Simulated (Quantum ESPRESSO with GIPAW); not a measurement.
# Chemical-shift anisotropy of ¹⁹F in CBrF₃

CBrF₃ (space group P2₁/c, No. 14). The magnetic shielding tensors come from a GIPAW calculation (PBEsol, Quantum ESPRESSO), after the atoms had been relaxed in the given cell. The plot shows what one of the F sites, F(3), would give in a powder that doesn't spin, from the shielding tensor alone; couplings to other nuclei are left out, and 4.4 ppm of broadening is added. No reference line is used, so all values count from the isotropic shift.

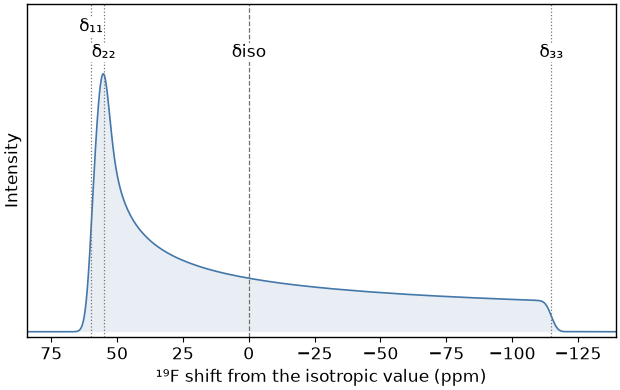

## Read from the plot

1. At which shifts do the tensor's principal values lie?
2. Where would the line stand under fast magic-angle spinning?
3. How large is the span?

## Answers

1. 59.8, 55.1 and −114.9 ppm: the two ends and the peak between them.
2. At zero, their mean.
3. 174.7 ppm.

F(3) has one C at 1.34 Å.

Measured cost of this study's runs, whether or not they are used above (PBEsol, CBrF3, 20 atoms, k-mesh 2×3×2, cutoff 65 Ry), all on 8 MPI ranks of Arm Neoverse N1, shared host:

| program | run | wall time |
| --- | --- | --- |
| Quantum ESPRESSO's pw.x | SCF | 3 min |
| Quantum ESPRESSO's gipaw.x | NMR shieldings | 33 min |

Each time is that of one step. Some steps read the files of earlier runs, which need not all be listed here.

[This study's Quantum ESPRESSO runs used a patched development version (8.0dev).]
